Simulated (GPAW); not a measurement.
# How NMR lines of Li₂MnO₃ move with temperature

Li₂MnO₃, triclinic, space group P1̄ (No. 2). Each Mn ion has spin 3/2; the little of its spin density that sits at the other nuclei shifts their NMR lines. That density was computed in GPAW with revPBE (U = 5 eV on Mn), relaxed atoms and all moments parallel, and scaled down to the polarisation that a field gives above the ordering temperature, as S(S + 1)/(T − θ), with θ set to zero, which leaves the size of the shifts rough.

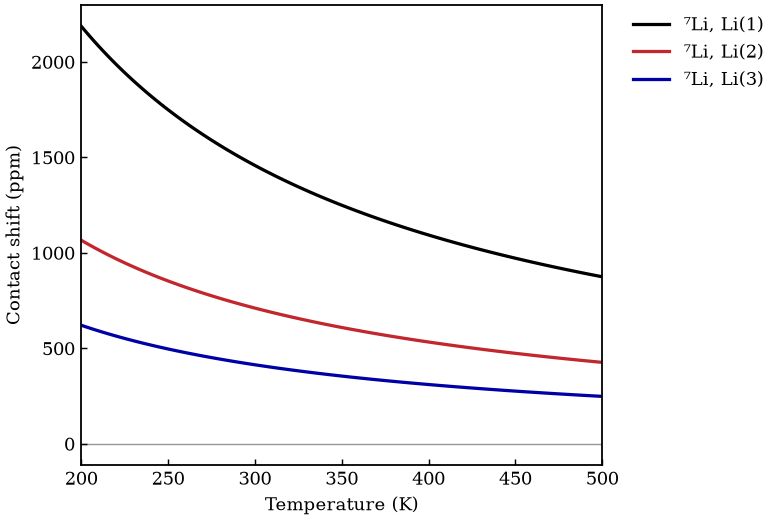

Of the nuclei drawn, Li(1) shifts most, from 1990 ppm at 220 K to 911 ppm at 480 K. Nearest Mn atoms: four at 2.85 Å from Li(1); six at 2.96 Å from Li(2); three at 2.92 Å from Li(3). With θ = 0 each shift is proportional to 1/T, which is Curie's law; couplings between the moments change that. O is not drawn. Ordinary chemical shifts hardly change with temperature, so such a plot tells the two apart. Orbital shifts and those from an anisotropic g aren't included. NMR of Li₂MnO₃ has been measured on another structure (C2/m).

The run (GPAW, SCF, revPBE+U, spin-polarised, Li2MnO3, 12 atoms, k-mesh 7×4×3, cutoff 500 eV) took 85 s on 4 MPI ranks of Arm Neoverse V2, shared host.
